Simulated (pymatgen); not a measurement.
# Replacing Fe by Mg in CaFe₂As₂: what the powder lines tell

CaFe₂As₂ (space group Fmmm, No. 69), with a = 5.488 Å, b = 5.495 Å and c = 11.802 Å (computed by DFT). Kinematic patterns for neutrons of 1.5402 Å, with 30 % of the Fe atoms replaced at random by Mg. Each pattern is scaled to its strongest line.

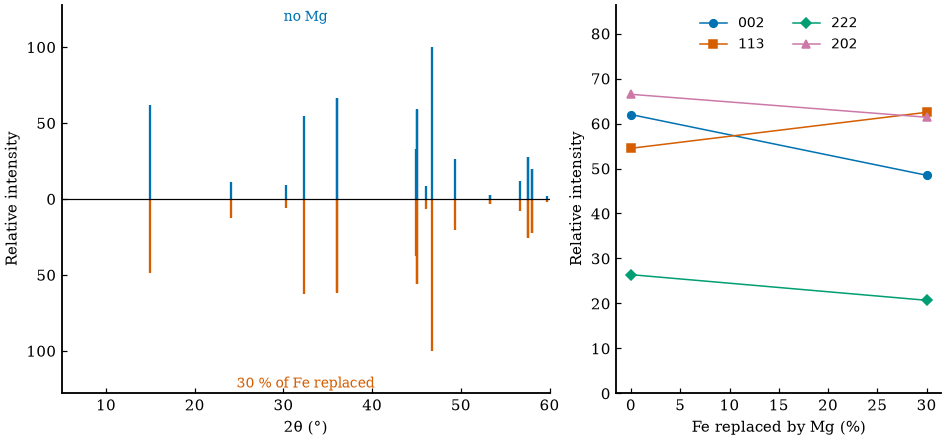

(002) at 15.00° changes most, from 62 % of the strongest line to 48 %. For neutrons Fe has a scattering length of 9.4 fm and Mg one of 5.4 fm, so the site's average goes to 8.2 fm. The cell was kept fixed, so the lines stay where they are; in a real solid solution the lattice constants would change too and shift them.

What the underlying runs cost (pymatgen, neutron powder pattern, CaFe2As2): 2 runs, 1.2 s each, on 1 thread of Arm Neoverse V2, shared host.
